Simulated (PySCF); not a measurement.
# TMS-CHF2: NMR shifts at several levels of theory

Aim: compute the NMR shifts of TMS-CHF2 (`C[Si](C)(C)C(F)F`) at several levels, and see how far they spread and what each costs.

Computed with PySCF 2.14.0, with density-fitted response routines of our own, on a single molecule in the gas phase. Atoms count from 0, in the outputs and in this text.

**The experiment to reproduce.**

From G. Saielli, R. Bini, A. Bagno, Computational 19F NMR. 2. Organic compounds, RSC Adv. 2014, ESI (exp. from Berger-Braun-Kalinowski 1994 and Everett 1995): 19F shift of F5, F6 against CFCl3 (phase not stated) -140 ppm.

The runs below are set against these values where they give the same quantity.

## 1. Starting geometry

17 atoms, charge 0, multiplicity 1; geometry from: GFN2-xTB.

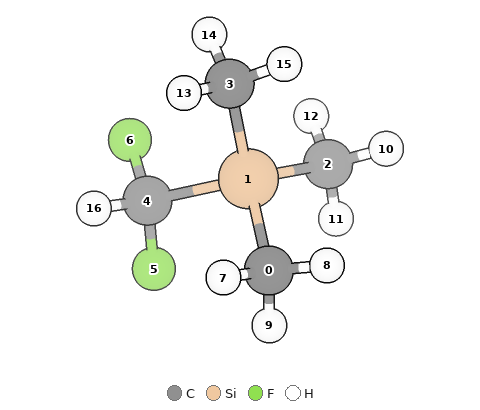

As it starts; carbon grey, silicon light orange, fluorine green, hydrogen white, atoms numbered.

## 2. Optimising the geometry at PBE0-D3(BJ)/def2-SVP

Job settings and geometry (Å):

```
{"job": {"xc": "PBE0", "basis": "def2-SVP", "d3": "d3bj", "grid": 1, "kind": "geom"}, "charge": 0, "multiplicity": 1}
C      0.319564    -0.333847     1.889943
Si     0.088954    -0.069361     0.020015
C     -0.621031    -1.602043    -0.851803
C      1.657907     0.596399    -0.826189
C     -1.252041     1.338887    -0.170233
F     -2.426396     0.970754     0.420619
F     -1.547382     1.549118    -1.486771
H      0.741540     0.543193     2.372668
H      0.987879    -1.167169     2.082576
H     -0.627093    -0.552548     2.375831
H      0.085173    -2.427236    -0.836694
H     -1.535655    -1.938327    -0.370135
H     -0.858453    -1.386346    -1.890350
H      2.051330     1.471106    -0.315620
H      1.458720     0.879556    -1.855900
H      2.441098    -0.154992    -0.837470
H     -0.985099     2.318957     0.249772
```

Output:

```text
step   0  E = -646.79610556  max force = 0.017577
step   1  E = -646.79841115  max force = 0.006337
step   2  E = -646.79874722  max force = 0.002507
step   3  E = -646.79889970  max force = 0.000844
step   4  E = -646.79894992  max force = 0.001083
step   5  E = -646.79900175  max force = 0.000901
step   6  E = -646.79903749  max force = 0.000794
step   7  E = -646.79907533  max force = 0.000664
step   8  E = -646.79910238  max force = 0.000605
step   9  E = -646.79911645  max force = 0.000448
optimisation converged
```

Wall time 2.5 min (1 thread, shared host).

Step by step:

```tsv
step	energy from step 0 (eV)	largest force component (eV/Å)
0	0.0000	0.9038
1	-0.0627	0.3259
2	-0.0719	0.1289
3	-0.0760	0.0434
4	-0.0774	0.0557
5	-0.0788	0.0463
6	-0.0798	0.0408
7	-0.0808	0.0341
8	-0.0815	0.0311
9	-0.0819	0.0230
```

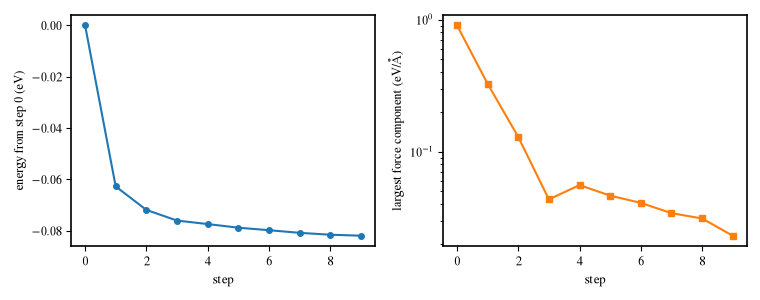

Energy and force, step by step.

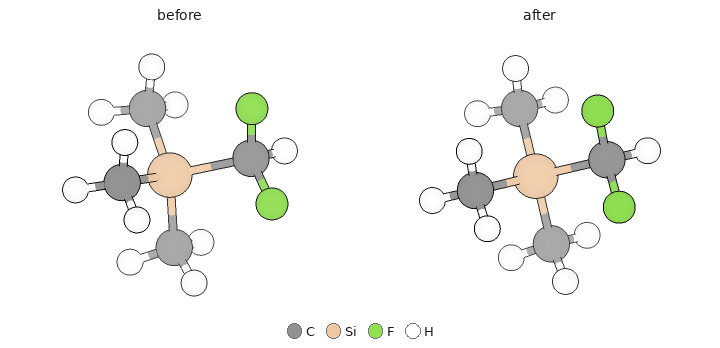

The geometry before (left) and after (right).

Distances of close pairs at the start and the end, largest changes first:

```tsv
bond	before (Å)	after (Å)	change (Å)
Si1–C4	1.954	1.923	-0.031
Si1–C2	1.901	1.873	-0.028
Si1–C3	1.903	1.875	-0.028
C0–Si1	1.903	1.876	-0.027
C3–H15	1.085	1.101	+0.016
C0–H8	1.085	1.101	+0.016
C0–H7	1.086	1.101	+0.015
C3–H13	1.087	1.102	+0.015
```

The end geometry stands in the next job.

```tsv
at the end point	value
point group (found at 0.08 Å tolerance)	Cs
rotational constants (GHz, main isotopes)	2.398, 1.615, 1.407
dipole moment (D)	2.29
```

## 3. Nuclear shieldings: BP86/pcSseg-1

Job settings and geometry (Å):

```
{"job": {"kind": "nmr", "xc": "BP86", "basis": "pcSseg-1", "pop": false}, "charge": 0, "multiplicity": 1}
C      0.257984    -0.018446     1.898638
Si     0.084437    -0.025451     0.030652
C     -0.276772    -1.741554    -0.626779
C      1.562793     0.752511    -0.821395
C     -1.454372     1.043618    -0.402676
F     -2.567555     0.485356     0.158888
F     -1.637921     1.060362    -1.756454
H      0.464019     0.993003     2.283094
H      1.081755    -0.674136     2.221936
H     -0.668861    -0.379329     2.371037
H      0.554717    -2.435175    -0.427230
H     -1.186046    -2.148967    -0.158701
H     -0.444147    -1.708404    -1.714441
H      1.766092     1.763458    -0.433985
H      1.384045     0.833877    -1.904761
H      2.470610     0.147439    -0.670413
H     -1.411860     2.097919    -0.065962
```

Method: GIAO BP86/pcSseg-1 NMR shielding, non-relativistic, gas phase.

Output:

```text
coarse grid: 14344 points
cycle   1  E = -647.3899443144  dE =  3.746e-01  |g| = 9.152e-01  |ddm| = 3.566e+00
cycle   2  E = -647.0955798944  dE =  2.944e-01  |g| = 1.513e+00  |ddm| = 1.743e+00
cycle   3  E = -647.5608041398  dE = -4.652e-01  |g| = 1.651e-01  |ddm| = 1.138e+00
cycle   4  E = -647.5660128843  dE = -5.209e-03  |g| = 4.892e-02  |ddm| = 1.410e-01
cycle   5  E = -647.5664828075  dE = -4.699e-04  |g| = 1.132e-02  |ddm| = 4.024e-02
cycle   6  E = -647.5665147968  dE = -3.199e-05  |g| = 3.978e-03  |ddm| = 1.655e-02
cycle   7  E = -647.5665177750  dE = -2.978e-06  |g| = 4.730e-04  |ddm| = 4.032e-03
final grid: 133688 points
cycle   8  E = -647.6381146063  dE = -5.197e-05  |g| = 5.539e-03  |ddm| = 2.495e-02
cycle   9  E = -647.6381047923  dE =  9.814e-06  |g| = 8.207e-03  |ddm| = 1.060e-02
cycle  10  E = -647.6381217768  dE = -1.698e-05  |g| = 9.484e-04  |ddm| = 6.429e-03
cycle  11  E = -647.6381218299  dE = -5.312e-08  |g| = 4.346e-04  |ddm| = 9.177e-04
cycle  12  E = -647.6381218147  dE =  1.516e-08  |g| = 6.879e-05  |ddm| = 2.892e-04
cycle  13  E = -647.6381218575  dE = -4.276e-08  |g| = 2.582e-05  |ddm| = 7.475e-05
cycle  14  E = -647.6381218576  dE = -9.936e-11  |g| = 6.382e-06  |ddm| = 2.105e-05
converged SCF energy = -647.6381218576

GIAO shielding tensors (ppm)
atom      isotropic    diamagn.    paramagn.     s11        s22        s33       span
  0 C      184.359     254.971     -70.612    180.286    183.351    189.440      9.153
  1 Si     337.309     882.972    -545.662    317.129    342.194    352.606     35.477
  2 C      187.068     254.233     -67.165    182.956    185.944    192.305      9.349
  3 C      184.427     254.964     -70.537    180.417    183.457    189.406      8.989
  4 C       48.834     250.705    -201.871     26.550     57.337     62.616     36.067
  5 F      316.520     474.543    -158.023    189.953    300.233    459.374    269.422
  6 F      316.484     474.489    -158.005    189.670    300.391    459.391    269.721
  7 H       31.275      30.938       0.337     27.105     28.580     38.138     11.033
  8 H       31.245      30.799       0.446     27.224     28.742     37.769     10.544
  9 H       31.047      30.888       0.160     26.529     29.088     37.524     10.995
 10 H       31.407      30.704       0.703     27.358     28.768     38.096     10.739
 11 H       30.986      30.769       0.217     26.586     28.766     37.605     11.019
 12 H       30.992      30.759       0.233     26.598     28.758     37.620     11.022
 13 H       31.275      30.931       0.343     27.110     28.585     38.129     11.018
 14 H       31.042      30.871       0.172     26.522     29.075     37.531     11.009
 15 H       31.248      30.791       0.457     27.222     28.742     37.780     10.558
 16 H       25.149      30.008      -4.860     23.113     25.188     27.146      4.032
```

It took 48 s on 1 thread, shared host.

The references, computed at this level on geometries of the same kind, shield at (ppm): 1H TMS 31.27, 13C TMS 179.7, 29Si TMS 333.9, 19F CFCl3 144.8. Their shielding less the atom's gives the shift. The references are single molecules in the gas phase, so shifts against H2O, NH3, PH3, H3PO4 or CFCl3 are not on the usual liquid scales and can be off by tens of ppm. Atoms listed in one row are averaged.

```tsv
atoms	environment	σ (ppm)	δ (ppm)	measured
C4	sp3 CH bonded to 2 F and Si	48.8	130.9	–
C0, C2, C3	methyl carbon bonded to Si	185.3	-5.5	–
H16	hydrogen on an sp3 CH bonded to 2 F and Si	25.15	6.12	–
H7, H8, H9, H10, H11 and 4 more	hydrogen on a methyl carbon bonded to Si	31.17	0.10	–
Si1	silicon bonded to 4 C	337.3	-3.4	–
F5, F6	fluorine of a CF2 group	316.5	-171.7	-140.0
```

Measured data from: G. Saielli, R. Bini, A. Bagno, Computational 19F NMR. 2. Organic compounds, RSC Adv. 2014, ESI (exp. from Berger-Braun-Kalinowski 1994 and Everett 1995), against CFCl3.

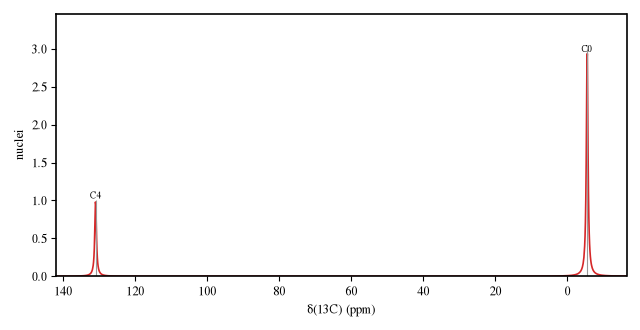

13C lines at the computed shifts, without couplings. Lines are broadened to a width of 0.55 ppm (Lorentzian).

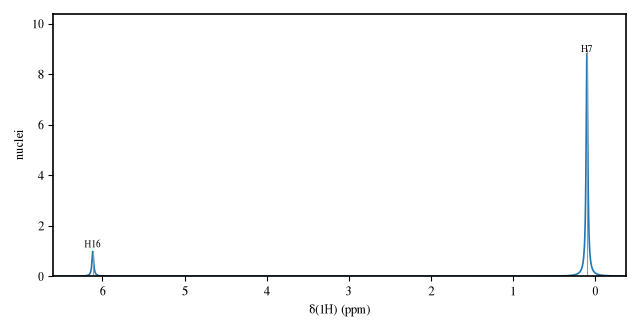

1H lines at the computed shifts, without couplings. Lines are broadened to a width of 0.02 ppm (Lorentzian).

## 4. NMR shieldings: KT2/pcSseg-1

Same as in step 3 but for these lines:

```diff
@@ -1,2 +1,2 @@
-{"job": {"kind": "nmr", "xc": "BP86", "basis": "pcSseg-1", "pop": false}, "charge": 0, "multiplicity": 1}
+{"job": {"kind": "nmr", "xc": "KT2", "basis": "pcSseg-1", "pop": false}, "charge": 0, "multiplicity": 1}
 C      0.257984    -0.018446     1.898638
```

Level: GIAO KT2/pcSseg-1 NMR shielding, non-relativistic, gas phase.

Output:

```text
coarse grid: 14344 points
cycle   1  E = -655.1502224827  dE =  4.204e-01  |g| = 9.911e-01  |ddm| = 3.536e+00
cycle   2  E = -654.8105070655  dE =  3.397e-01  |g| = 1.684e+00  |ddm| = 1.923e+00
cycle   3  E = -655.3340805261  dE = -5.236e-01  |g| = 1.737e-01  |ddm| = 1.276e+00
cycle   4  E = -655.3402977222  dE = -6.217e-03  |g| = 5.381e-02  |ddm| = 1.696e-01
cycle   5  E = -655.3409214336  dE = -6.237e-04  |g| = 1.130e-02  |ddm| = 4.664e-02
cycle   6  E = -655.3409526881  dE = -3.125e-05  |g| = 4.468e-03  |ddm| = 1.726e-02
cycle   7  E = -655.3409569214  dE = -4.233e-06  |g| = 5.216e-04  |ddm| = 5.025e-03
final grid: 133688 points
cycle   8  E = -655.4507575270  dE = -1.440e-04  |g| = 3.687e-02  |ddm| = 4.364e-02
cycle   9  E = -655.4503185303  dE =  4.390e-04  |g| = 6.316e-02  |ddm| = 5.873e-02
cycle  10  E = -655.4509665062  dE = -6.480e-04  |g| = 4.464e-03  |ddm| = 3.954e-02
cycle  11  E = -655.4509697626  dE = -3.256e-06  |g| = 1.083e-03  |ddm| = 4.405e-03
cycle  12  E = -655.4509700739  dE = -3.113e-07  |g| = 1.676e-04  |ddm| = 1.045e-03
cycle  13  E = -655.4509700802  dE = -6.318e-09  |g| = 5.574e-05  |ddm| = 2.443e-04
cycle  14  E = -655.4509700810  dE = -7.626e-10  |g| = 1.566e-05  |ddm| = 6.596e-05
converged SCF energy = -655.4509700810

GIAO shielding tensors (ppm)
atom      isotropic    diamagn.    paramagn.     s11        s22        s33       span
  0 C      187.766     255.253     -67.486    183.595    186.797    192.908      9.313
  1 Si     365.453     885.069    -519.616    346.027    370.747    379.583     33.556
  2 C      190.533     254.449     -63.917    186.270    189.588    195.741      9.472
  3 C      187.835     255.246     -67.411    183.725    186.904    192.877      9.152
  4 C       56.789     251.482    -194.693     35.771     65.157     69.439     33.668
  5 F      312.919     475.690    -162.771    184.316    299.901    454.539    270.223
  6 F      312.884     475.637    -162.753    184.045    300.067    454.539    270.494
  7 H       31.181      30.898       0.283     26.922     28.419     38.201     11.279
  8 H       31.157      30.751       0.406     27.065     28.592     37.813     10.748
  9 H       30.956      30.837       0.118     26.351     28.908     37.609     11.257
 10 H       31.321      30.636       0.685     27.204     28.612     38.147     10.943
 11 H       30.892      30.697       0.194     26.393     28.598     37.684     11.291
 12 H       30.897      30.686       0.211     26.404     28.589     37.698     11.294
 13 H       31.180      30.891       0.289     26.927     28.424     38.191     11.264
 14 H       30.951      30.821       0.130     26.343     28.894     37.615     11.272
 15 H       31.160      30.743       0.417     27.063     28.592     37.824     10.762
 16 H       25.128      30.126      -4.998     23.097     25.040     27.247      4.150
```

Run time: 48 s. Hardware: 1 thread, shared host.

Key values: δ C4 126.4, C0 -5.5, Si1 -4.4, F5 -174.3, H16 6.05, H7 0.10 ppm (means over like atoms).

## 5. Shielding tensors: mPW1PW91/pcSseg-1

Same as in step 4 but for these lines:

```diff
@@ -1,2 +1,2 @@
-{"job": {"kind": "nmr", "xc": "KT2", "basis": "pcSseg-1", "pop": false}, "charge": 0, "multiplicity": 1}
+{"job": {"kind": "nmr", "xc": "mPW1PW91", "basis": "pcSseg-1", "pop": false}, "charge": 0, "multiplicity": 1}
 C      0.257984    -0.018446     1.898638
```

Method: GIAO mPW1PW91/pcSseg-1 NMR shielding, non-relativistic, gas phase.

Output:

```text
coarse grid: 14344 points
cycle   1  E = -647.3686613657  dE =  4.262e-01  |g| = 7.801e-01  |ddm| = 3.475e+00
cycle   2  E = -647.2917708239  dE =  7.689e-02  |g| = 1.047e+00  |ddm| = 1.103e+00
cycle   3  E = -647.4848066748  dE = -1.930e-01  |g| = 8.707e-02  |ddm| = 6.331e-01
cycle   4  E = -647.4861567746  dE = -1.350e-03  |g| = 3.124e-02  |ddm| = 7.592e-02
cycle   5  E = -647.4863631673  dE = -2.064e-04  |g| = 4.757e-03  |ddm| = 2.468e-02
cycle   6  E = -647.4863684514  dE = -5.284e-06  |g| = 1.571e-03  |ddm| = 6.271e-03
final grid: 133688 points
cycle   7  E = -647.5392475494  dE = -3.537e-05  |g| = 6.334e-03  |ddm| = 2.008e-02
cycle   8  E = -647.5392437937  dE =  3.756e-06  |g| = 7.894e-03  |ddm| = 1.002e-02
cycle   9  E = -647.5392565804  dE = -1.279e-05  |g| = 5.982e-04  |ddm| = 5.281e-03
cycle  10  E = -647.5392566327  dE = -5.234e-08  |g| = 2.236e-04  |ddm| = 4.940e-04
cycle  11  E = -647.5392566411  dE = -8.340e-09  |g| = 3.314e-05  |ddm| = 1.458e-04
cycle  12  E = -647.5392566413  dE = -2.285e-10  |g| = 1.281e-05  |ddm| = 3.724e-05
converged SCF energy = -647.5392566413

GIAO shielding tensors (ppm)
atom      isotropic    diamagn.    paramagn.     s11        s22        s33       span
  0 C      188.061     255.622     -67.561    184.393    187.228    192.562      8.170
  1 Si     352.111     881.693    -529.582    332.633    356.923    366.777     34.145
  2 C      190.425     254.905     -64.480    186.637    189.413    195.225      8.587
  3 C      188.128     255.613     -67.486    184.513    187.337    192.534      8.021
  4 C       58.183     250.846    -192.664     37.019     66.050     71.479     34.461
  5 F      336.417     474.651    -138.234    208.350    325.263    475.637    267.287
  6 F      336.389     474.603    -138.214    208.087    325.435    475.644    267.557
  7 H       31.313      30.940       0.373     26.971     28.501     38.466     11.495
  8 H       31.270      30.805       0.465     27.058     28.622     38.131     11.073
  9 H       31.069      30.871       0.197     26.366     29.011     37.828     11.461
 10 H       31.413      30.714       0.699     27.144     28.638     38.458     11.314
 11 H       31.002      30.750       0.252     26.453     28.670     37.882     11.429
 12 H       31.007      30.741       0.267     26.464     28.661     37.897     11.433
 13 H       31.313      30.932       0.381     26.976     28.506     38.456     11.480
 14 H       31.063      30.853       0.210     26.358     28.997     37.834     11.476
 15 H       31.273      30.796       0.477     27.057     28.622     38.142     11.085
 16 H       25.512      30.039      -4.527     23.467     25.365     27.705      4.238
```

Wall time 32 s (1 thread, shared host).

Key values: δ C4 125.4, C0 -5.3, Si1 -1.3, F5 -158.5, H16 5.80, H7 0.13 ppm (means over like atoms).

[end of part 1 of 2]
